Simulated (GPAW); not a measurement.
**BaTiO3: what the settings do to the optical spectrum**

Aim: to see which settings the spectrum of BaTiO3 depends on, and what each costs. The cell comes from an older database entry, whose edges can differ from later determinations, mostly by under a per cent.

Program: GPAW 26.7.0. Level of theory: DFT, PBE, plane-wave PAW (GPAW data sets), scalar-relativistic, RPA, optical limit. Results are calculated unless marked as measured.

The database entry behind the starting cell differs from later determinations by our own check (c/a about 0.6 % short), so it need not match the best structure at ambient conditions.

### 1. The starting structure

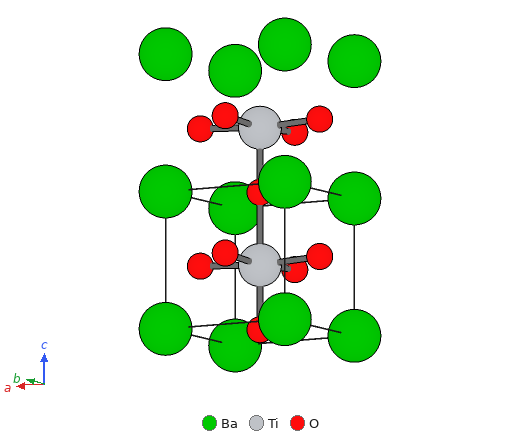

Start, viewed from a free direction; barium green, titanium light grey, oxygen red. 1×1×2 cells are drawn. Some periodic images of atoms are drawn too.

As a file:

```
Ba Ti O
1.0
     3.99980    0.00000    0.00000
     0.00000    3.99980    0.00000
     0.00000    0.00000    4.01800
Ba Ti O
1 1 3
Cartesian
  0.0000 0.0000 0.0000
  1.9999 1.9999 1.9688
  0.0000 1.9999 2.0773
  1.9999 0.0000 2.0773
  1.9999 1.9999 0.0763
```

### 2. Ground state

First the ground state: is it a metal or has it a gap?

This step: DFT, PBE, plane-wave PAW (GPAW data sets), scalar-relativistic, ground state (GPAW 26.7.0).

Input file gs.py:

```python
from ase import Atoms
from ase.dft.bandgap import bandgap
from gpaw import GPAW, PW, FermiDirac

atoms = Atoms(['Ba', 'Ti', 'O', 'O', 'O'],
              cell=[[3.999800000000, 0.000000000000, 0.000000000000],
                    [0.000000000000, 3.999800000000, 0.000000000000],
                    [0.000000000000, 0.000000000000, 4.018000000000]],
              scaled_positions=[[0.000000000000, 0.000000000000, 0.000000000000],
                                [0.500000000000, 0.500000000000, 0.490000000000],
                                [0.000000000000, 0.500000000000, 0.517000000000],
                                [0.500000000000, 0.000000000000, 0.517000000000],
                                [0.500000000000, 0.500000000000, 0.019000000000]],
              pbc=[True, True, True])
atoms.calc = GPAW(mode=PW(500), xc='PBE', kpts={'size': (6, 6, 6), 'gamma': True},
                  occupations=FermiDirac(0.05), maxiter=150, txt='gs.txt')
print('energy (eV)', atoms.get_potential_energy())
print('Fermi level (eV)', atoms.calc.get_fermi_level())
print('valence electrons', atoms.calc.get_number_of_electrons())
print('gap (eV)', bandgap(atoms.calc, output=None)[0])
print('direct gap (eV)', bandgap(atoms.calc, direct=True, output=None)[0])
atoms.calc.write('gs.gpw')
```

Run with:

```bash
$ OMP_NUM_THREADS=1 python gs.py
```

Numbers of over 12 decimals in the logs are rounded to 6 here.

Output:

```text
__  _  _
 | _ |_)|_||  |
 |__||  | ||/\| - 26.7.0

Versions:
  Python: 3.12.14
  ASE:    3.29.0
  Numpy:  2.5.5
  Scipy:  1.18.1
  Libxc:  7.0.0

Input parameters:
  mode=PW(ecut=500.0),
  kpts=MonkhorstPack(size=(6, 6, 6), gamma=True),
  maxiter=150,
  occupations=Occupations(name='fermi-dirac', width=0.05, fixmagmom=False),
  xc=XC(name='PBE')

Diagonalizing LCAO Hamiltonian
Converting LCAO to pw mode
   .---------.
[...]
|         26 |        12.765 |     0.000 |
|         27 |        15.002 |     0.000 |

Gap: 1.811 eV
Transition (v -> c):
  (s=0, k=39, n=19, [0.50, 0.50, 0.50]) -> (s=0, k=0, n=20, [0.00, 0.00, 0.00])
Direct/indirect transitions are different
Direct gap: 2.090 eV
Transition at: (s=0, k=0, n=19, [0.00, 0.00, 0.00])

--- standard output ---
energy (eV) -38.198410
Fermi level (eV) 8.615977
valence electrons 40.0
gap (eV) 1.811109
direct gap (eV) 2.089939
[key lines of the parts left out:]
Converged in 11 steps
Free energy:     -38.198410
dipole moment: (-35.454764, -35.454764, -33.922629)  # |e|*Ang
```

It took 29 s on 1 thread of Intel Xeon Platinum 8375C at 2.90GHz (Ice Lake), shared host; peak memory 0.19 GiB.

Numbers from this step:

| Quantity | Value |
| --- | --- |
| energy | -38.20 eV |
| Fermi energy | 8.616 eV |
| gap on the k-mesh | 1.811 eV |
| direct gap on the mesh | 2.090 eV |
| electrons | 40 |

There is a gap, 1.81 eV on this mesh (points off the mesh can give less), so no carriers' term is needed.

### 3. Bands for the response

At the fixed density, many empty bands are solved on the mesh of the response, since the spectrum sums over them.

This step: DFT, PBE, plane-wave PAW (GPAW data sets), scalar-relativistic, bands at fixed density (GPAW 26.7.0).

Input file nscf.py:

```python
from ase.dft.bandgap import bandgap
from gpaw import GPAW, FermiDirac

calc = GPAW('gs.gpw').fixed_density(kpts={'size': (7, 7, 7), 'gamma': True}, nbands=57, convergence={'bands': 51},
                                    occupations=FermiDirac(0.001), txt='nscf.txt')
print('gap (eV)', bandgap(calc, output=None)[0])
print('direct gap (eV)', bandgap(calc, direct=True, output=None)[0])
print('top band over the Fermi level (eV)', min(calc.get_eigenvalues(kpt=k)[50] for k in range(len(calc.get_ibz_k_points()))) - calc.get_fermi_level())
calc.write('full.gpw', mode='all')
```

Run with:

```bash
$ OMP_NUM_THREADS=1 python nscf.py
```

Output:

```text
Diagonalizing LCAO Hamiltonian
Converting LCAO to pw mode
convergence criteria:
- Maximum integral of absolute [eigenst]ate change: 4e-08 eV^2 / valence electron
maximum number of iterations: 150

SCF iterations
|iter     |      energy | eigst |  dens |
|iter:   1||             | +3.24 |       |
|iter:   2||             | +2.07 |       |
|iter:   3||             | +0.93 |       |
[...]
|iter:  10||             | -6.02 |       |
|iter:  11||             | -6.78 |       |
|iter:  12||             | -7.45c|       |
SCF steps: 12
  __  _  _
 | _ |_)|_||  |
 |__||  | ||/\| - 26.7.0

Versions:
  Python: 3.12.14
  ASE:    3.29.0
  Numpy:  2.5.5
  Scipy:  1.18.1
  Libxc:  7.0.0

Input parameters:
  mode=PW(ecut=500.0),
  convergence={'bands': 51},
  gpts=array([21, 21, 21]),
  kpts=MonkhorstPack(size=(7, 7, 7), gamma=True),
  maxiter=150,
  nbands=57,
  occupations=Occupations(name='fermi-dirac', width=0.001, fixmagmom=False),
  parallel={},
  xc=XC(name='PBE')

--- standard output ---
gap (eV) 1.903688
direct gap (eV) 2.089939
top band over the Fermi level (eV) 27.566873
```

The job ended after 53 s (1 thread; peak memory 0.24 GiB).

Numbers from this step:

```
gap on the k-mesh : 1.904 eV
```

### 4. Dielectric function, RPA

Local fields let the induced charge screen the field inside the cell, which as a rule lowers ε, most along directions where the density is uneven.

This step: DFT, PBE, plane-wave PAW (GPAW data sets), scalar-relativistic, RPA, optical limit (GPAW 26.7.0).

Input file df.py:

```python
from gpaw.response.df import DielectricFunction

df = DielectricFunction('full.gpw', frequencies={'type': 'nonlinear', 'domega0': 0.03, 'omega2': 8},
                        ecut=50,
                        eta=0.15,
                        nbands=51,
                        txt='df.txt')
for direction in ['x', 'z']:
    df.get_dielectric_function(xc='RPA', direction=direction, filename=f'df_{direction}.csv')
```

Run with:

```bash
$ OMP_NUM_THREADS=1 python df.py
```

Output:

```text
Using integrator: PointIntegrator
NonLinearFrequencyDescriptor(from 0.000 to 88.070 eV, 529 points)
Nonperiodic BCs:  [False False False]
Using integrator: PointIntegrator
NonLinearFrequencyDescriptor(from 0.000 to 88.070 eV, 529 points)
Nonperiodic BCs:  [False False False]

Calculating chi0 body with:
    Ground state adapter containing:
    Number of spins: 1
    Number of kpoints: 343
    Number of irreducible kpoints: 40
    Number of completely occupied states: 20
    Number of partially occupied states: 20

    Linear response parametrization:
    q_c: [0.0, 0.0, 0.0]
[...]
Calculating chi0 optical extensions with:
    Ground state adapter containing:
    Number of spins: 1
    Number of kpoints: 343
    Number of irreducible kpoints: 40
    Number of completely occupied states: 20
    Number of partially occupied states: 20

    Linear response parametrization:
    Number of frequency points: 529
    Planewave cutoff: 50.0
    Number of bands: 51
    Number of planewaves: 57
    Broadening (eta): 0.15
Integrating chi0 head and wings.

Symmetries of q_c:
    Direct symmetries (Uq -> q): 8
    Indirect symmetries (TUq -> q): 8
In total 16 allowed symmetries.

40 groups of equivalent kpoints. 88.338192% reduction.

Integral kind: spectral function wings
```

The job ended after 11 s (1 thread; peak memory 0.37 GiB).

This step gave:

| Item | Value |
| --- | --- |
| electronic dielectric constant ε∞, mean over x, y and z (by symmetry where fewer were run) | 5.846 |

Sum at mesh points, not converged in k; values under the direct gap are tails of Lorentzian lines. Table of Im ε by photon energy; read off at these points:

```csv
photon energy (eV),E ∥ x,E ∥ z
0.00,0,0
0.50,0.0332,0.0244
1.00,0.0764,0.0540
1.50,0.155,0.0990
2.00,0.498,0.199
2.50,1.37,0.654
3.00,3.29,1.96
3.50,5.07,3.74
4.00,6.38,5.72
4.16,7.24,6.61
4.50,6.13,5.55
5.00,3.49,3.86
5.50,2.91,3.09
6.00,2.88,3.03
6.50,3.46,3.73
7.00,4.19,4.39
7.21,4.54,4.94
7.50,4.38,4.76
8.00,4.37,5.23
8.50,4.24,4.69
8.70,4.66,4.87
9.00,4.00,4.21
9.50,3.67,4.11
10.00,3.71,3.78
10.50,3.53,3.46
11.00,2.74,2.70
11.50,2.26,2.24
12.00,1.89,1.84
12.50,1.31,1.35
13.00,0.923,0.952
13.50,0.718,0.735
```

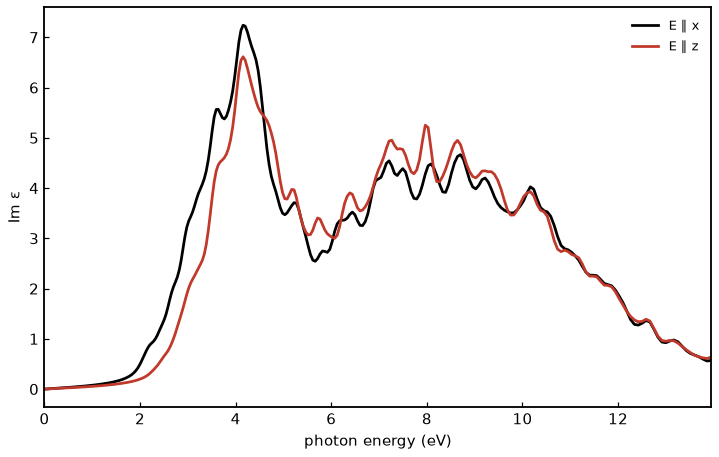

Im ε against photon energy.

The most distinct maxima of the Im ε (E ∥ x) lie at 4.16 and 8.70 eV, the highest at 4.16 eV. 

### 5. Scissors of 0.4 eV

A scissors shift moves all empty bands up rigidly, as a cheap stand-in for the quasiparticle correction.

Edit df.py of step 4 so:

```diff
@@ -6,2 +6,3 @@
                         nbands=51,
+                        eshift=0.4,
                         txt='df.txt')
```

Run with:

```bash
$ OMP_NUM_THREADS=1 python df.py
```

Output:

```text
Using integrator: PointIntegrator
NonLinearFrequencyDescriptor(from 0.000 to 88.070 eV, 529 points)
Nonperiodic BCs:  [False False False]
Using integrator: PointIntegrator
NonLinearFrequencyDescriptor(from 0.000 to 88.070 eV, 529 points)
Nonperiodic BCs:  [False False False]

Calculating chi0 body with:
    Ground state adapter containing:
    Number of spins: 1
    Number of kpoints: 343
    Number of irreducible kpoints: 40
    Number of completely occupied states: 20
    Number of partially occupied states: 20

    Linear response parametrization:
    q_c: [0.0, 0.0, 0.0]
[...]
Calculating chi0 optical extensions with:
    Ground state adapter containing:
    Number of spins: 1
    Number of kpoints: 343
    Number of irreducible kpoints: 40
    Number of completely occupied states: 20
    Number of partially occupied states: 20

    Linear response parametrization:
    Number of frequency points: 529
    Planewave cutoff: 50.0
    Number of bands: 51
    Number of planewaves: 57
    Broadening (eta): 0.15
Integrating chi0 head and wings.

Symmetries of q_c:
    Direct symmetries (Uq -> q): 8
    Indirect symmetries (TUq -> q): 8
In total 16 allowed symmetries.

40 groups of equivalent kpoints. 88.338192% reduction.

Integral kind: spectral function wings
```

The job ended after 11 s (1 thread; peak memory 0.37 GiB).

This step gave:

* electronic dielectric constant ε∞, mean over x, y and z (by symmetry where fewer were run): 5.537

The runs together, line E ∥ x. The Im ε, E ∥ x by photon energy; read off at these points:

```csv
photon energy (eV),base run,scissors of 0.4 eV
0.0,0,0
1.0,0.0764,0.0536
2.0,0.498,0.190
3.0,3.29,1.70
4.0,6.38,5.56
4.2,7.22,5.43
4.6,5.25,7.23
5.0,3.49,5.26
6.0,2.88,2.61
7.0,4.19,3.28
7.2,4.53,3.64
8.0,4.37,4.16
8.7,4.66,3.99
9.0,4.00,4.55
10.0,3.71,3.58
11.0,2.74,3.40
12.0,1.89,2.22
13.0,0.923,1.37
```

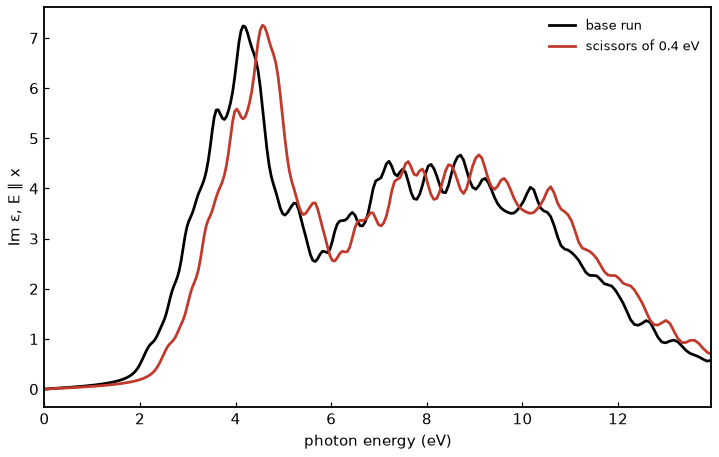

Im ε, E ∥ x, plotted against photon energy.

ε∞ goes from 5.85 to 5.54, at about the same cost with the bands' step included (this step alone took 11 s, against 11 s).

### 6. Scissors of 0.8 eV

Edit df.py of step 5 so:

```diff
@@ -6,3 +6,3 @@
                         nbands=51,
-                        eshift=0.4,
+                        eshift=0.8,
                         txt='df.txt')
```

Run with:

```bash
$ OMP_NUM_THREADS=1 python df.py
```

Output:

```text
Using integrator: PointIntegrator
NonLinearFrequencyDescriptor(from 0.000 to 88.070 eV, 529 points)
Nonperiodic BCs:  [False False False]
Using integrator: PointIntegrator
NonLinearFrequencyDescriptor(from 0.000 to 88.070 eV, 529 points)
Nonperiodic BCs:  [False False False]

Calculating chi0 body with:
    Ground state adapter containing:
    Number of spins: 1
    Number of kpoints: 343
    Number of irreducible kpoints: 40
    Number of completely occupied states: 20
    Number of partially occupied states: 20

    Linear response parametrization:
    q_c: [0.0, 0.0, 0.0]
[...]
Calculating chi0 optical extensions with:
    Ground state adapter containing:
    Number of spins: 1
    Number of kpoints: 343
    Number of irreducible kpoints: 40
    Number of completely occupied states: 20
    Number of partially occupied states: 20

    Linear response parametrization:
    Number of frequency points: 529
    Planewave cutoff: 50.0
    Number of bands: 51
    Number of planewaves: 57
    Broadening (eta): 0.15
Integrating chi0 head and wings.

Symmetries of q_c:
    Direct symmetries (Uq -> q): 8
    Indirect symmetries (TUq -> q): 8
In total 16 allowed symmetries.

40 groups of equivalent kpoints. 88.338192% reduction.

Integral kind: spectral function wings
```

It took 11 s on 1 thread; peak memory 0.37 GiB.

This step gave:

| Property | Result |
| --- | --- |
| electronic dielectric constant ε∞, mean over x, y and z (by symmetry where fewer were run) | 5.272 |

The runs together, line E ∥ x. The Im ε, E ∥ x by photon energy; read off at these points:

```csv
photon energy (eV),base run,scissors of 0.8 eV
0.0,0,0
1.0,0.0764,0.0399
2.0,0.498,0.116
3.0,3.29,0.881
4.0,6.38,3.85
4.2,7.22,4.43
5.0,3.49,7.22
6.0,2.88,3.69
7.0,4.19,3.35
7.2,4.53,3.50
8.0,4.37,4.52
8.7,4.66,4.04
9.0,4.00,4.26
9.5,3.67,4.65
10.0,3.71,4.19
11.0,2.74,4.00
12.0,1.89,2.53
13.0,0.923,1.52
```

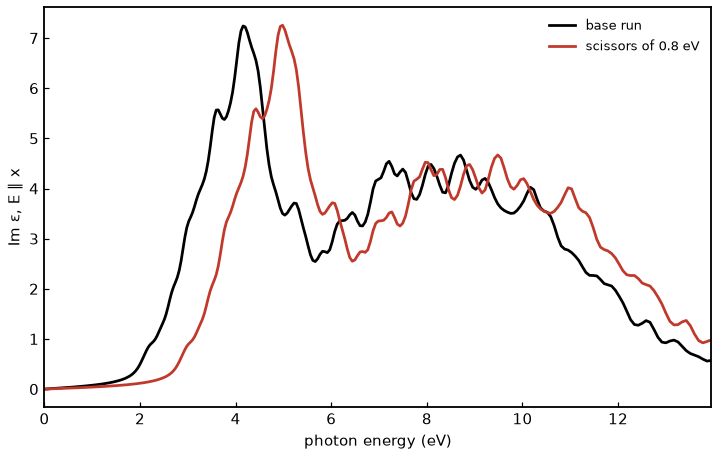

Im ε, E ∥ x, plotted against photon energy.

ε∞ goes from 5.85 to 5.27, at about the same cost with the bands' step included (this step alone took 11 s, against 11 s).

The most distinct maxima of the Im ε, E ∥ x (base run) lie at 4.16 and 8.70 eV, the highest at 4.16 eV. 

### 7. Scissors of 1.2 eV

Edit df.py of step 6 so:

```diff
@@ -6,3 +6,3 @@
                         nbands=51,
-                        eshift=0.8,
+                        eshift=1.2,
                         txt='df.txt')
```

Run with:

```bash
$ OMP_NUM_THREADS=1 python df.py
```

Output:

```text
Using integrator: PointIntegrator
NonLinearFrequencyDescriptor(from 0.000 to 88.070 eV, 529 points)
Nonperiodic BCs:  [False False False]
Using integrator: PointIntegrator
NonLinearFrequencyDescriptor(from 0.000 to 88.070 eV, 529 points)
Nonperiodic BCs:  [False False False]

Calculating chi0 body with:
    Ground state adapter containing:
    Number of spins: 1
    Number of kpoints: 343
    Number of irreducible kpoints: 40
    Number of completely occupied states: 20
    Number of partially occupied states: 20

    Linear response parametrization:
    q_c: [0.0, 0.0, 0.0]
[...]
Calculating chi0 optical extensions with:
    Ground state adapter containing:
    Number of spins: 1
    Number of kpoints: 343
    Number of irreducible kpoints: 40
    Number of completely occupied states: 20
    Number of partially occupied states: 20

    Linear response parametrization:
    Number of frequency points: 529
    Planewave cutoff: 50.0
    Number of bands: 51
    Number of planewaves: 57
    Broadening (eta): 0.15
Integrating chi0 head and wings.

Symmetries of q_c:
    Direct symmetries (Uq -> q): 8
    Indirect symmetries (TUq -> q): 8
In total 16 allowed symmetries.

40 groups of equivalent kpoints. 88.338192% reduction.

Integral kind: spectral function wings
```

Run time: 11 s. Hardware: 1 thread; peak memory 0.37 GiB.

Read-outs, printed or worked out from the files:

```
electronic dielectric constant ε∞, mean over x, y and z (by symmetry where fewer were run) : 5.043
```

The runs together, line E ∥ x. Im ε, E ∥ x against photon energy; read off at these points:

```csv
photon energy (eV),base run,scissors of 1.2 eV
0.0,0,0
1.0,0.0764,0.0308
2.0,0.498,0.0816
3.0,3.29,0.288
4.0,6.38,2.32
4.2,7.22,3.32
5.0,3.49,5.45
5.4,3.28,7.23
6.0,2.88,4.07
7.0,4.19,2.73
7.2,4.53,2.89
8.0,4.37,3.65
8.7,4.66,4.39
9.0,4.00,3.81
10.0,3.71,4.46
11.0,2.74,3.52
12.0,1.89,2.89
13.0,0.923,2.08
```

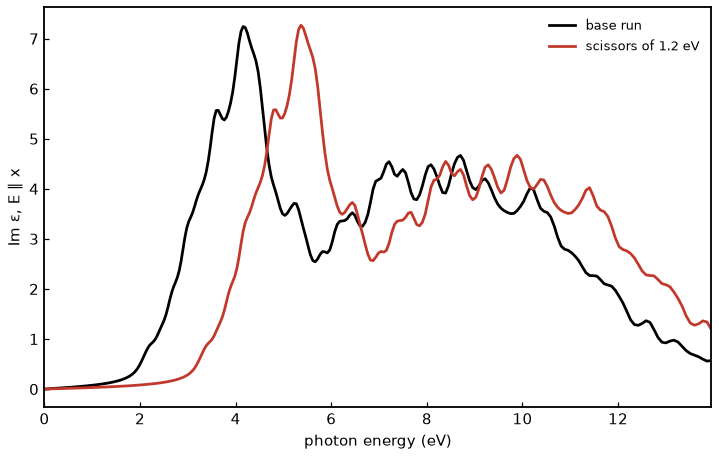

Im ε, E ∥ x against photon energy.

ε∞ goes from 5.85 to 5.04, at about the same cost with the bands' step included (this step alone took 11 s, against 11 s).

### 8. Scissors of 1.6 eV

Edit df.py of step 7 so:

```diff
@@ -6,3 +6,3 @@
                         nbands=51,
-                        eshift=1.2,
+                        eshift=1.6,
                         txt='df.txt')
```

Run with:

```bash
$ OMP_NUM_THREADS=1 python df.py
```

Output:

```text
Using integrator: PointIntegrator
NonLinearFrequencyDescriptor(from 0.000 to 88.070 eV, 529 points)
Nonperiodic BCs:  [False False False]
Using integrator: PointIntegrator
NonLinearFrequencyDescriptor(from 0.000 to 88.070 eV, 529 points)
Nonperiodic BCs:  [False False False]

Calculating chi0 body with:
    Ground state adapter containing:
    Number of spins: 1
    Number of kpoints: 343
    Number of irreducible kpoints: 40
    Number of completely occupied states: 20
    Number of partially occupied states: 20

    Linear response parametrization:
    q_c: [0.0, 0.0, 0.0]
[...]
Calculating chi0 optical extensions with:
    Ground state adapter containing:
    Number of spins: 1
    Number of kpoints: 343
    Number of irreducible kpoints: 40
    Number of completely occupied states: 20
    Number of partially occupied states: 20

    Linear response parametrization:
    Number of frequency points: 529
    Planewave cutoff: 50.0
    Number of bands: 51
    Number of planewaves: 57
    Broadening (eta): 0.15
Integrating chi0 head and wings.

Symmetries of q_c:
    Direct symmetries (Uq -> q): 8
    Indirect symmetries (TUq -> q): 8
In total 16 allowed symmetries.

40 groups of equivalent kpoints. 88.338192% reduction.

Integral kind: spectral function wings
```

Wall time 11 s (1 thread); peak memory 0.37 GiB.

This step gave:

| Quantity | Value |
| --- | --- |
| electronic dielectric constant ε∞, mean over x, y and z (by symmetry where fewer were run) | 4.842 |

(Part 1 of 2 ends here.)

[Machine, clock and banner lines and Python warnings are left out of the logs.]

[Logs are printed without paths, hosts, clocks, repeated set-up lines and the standing remarks that a program may print on its own settings, such as how far it seeks lower states.]

[Hosts, paths, dates, database ids (printed as entryN), source tags and the programs' standing remarks are cut or masked in the printed files.]
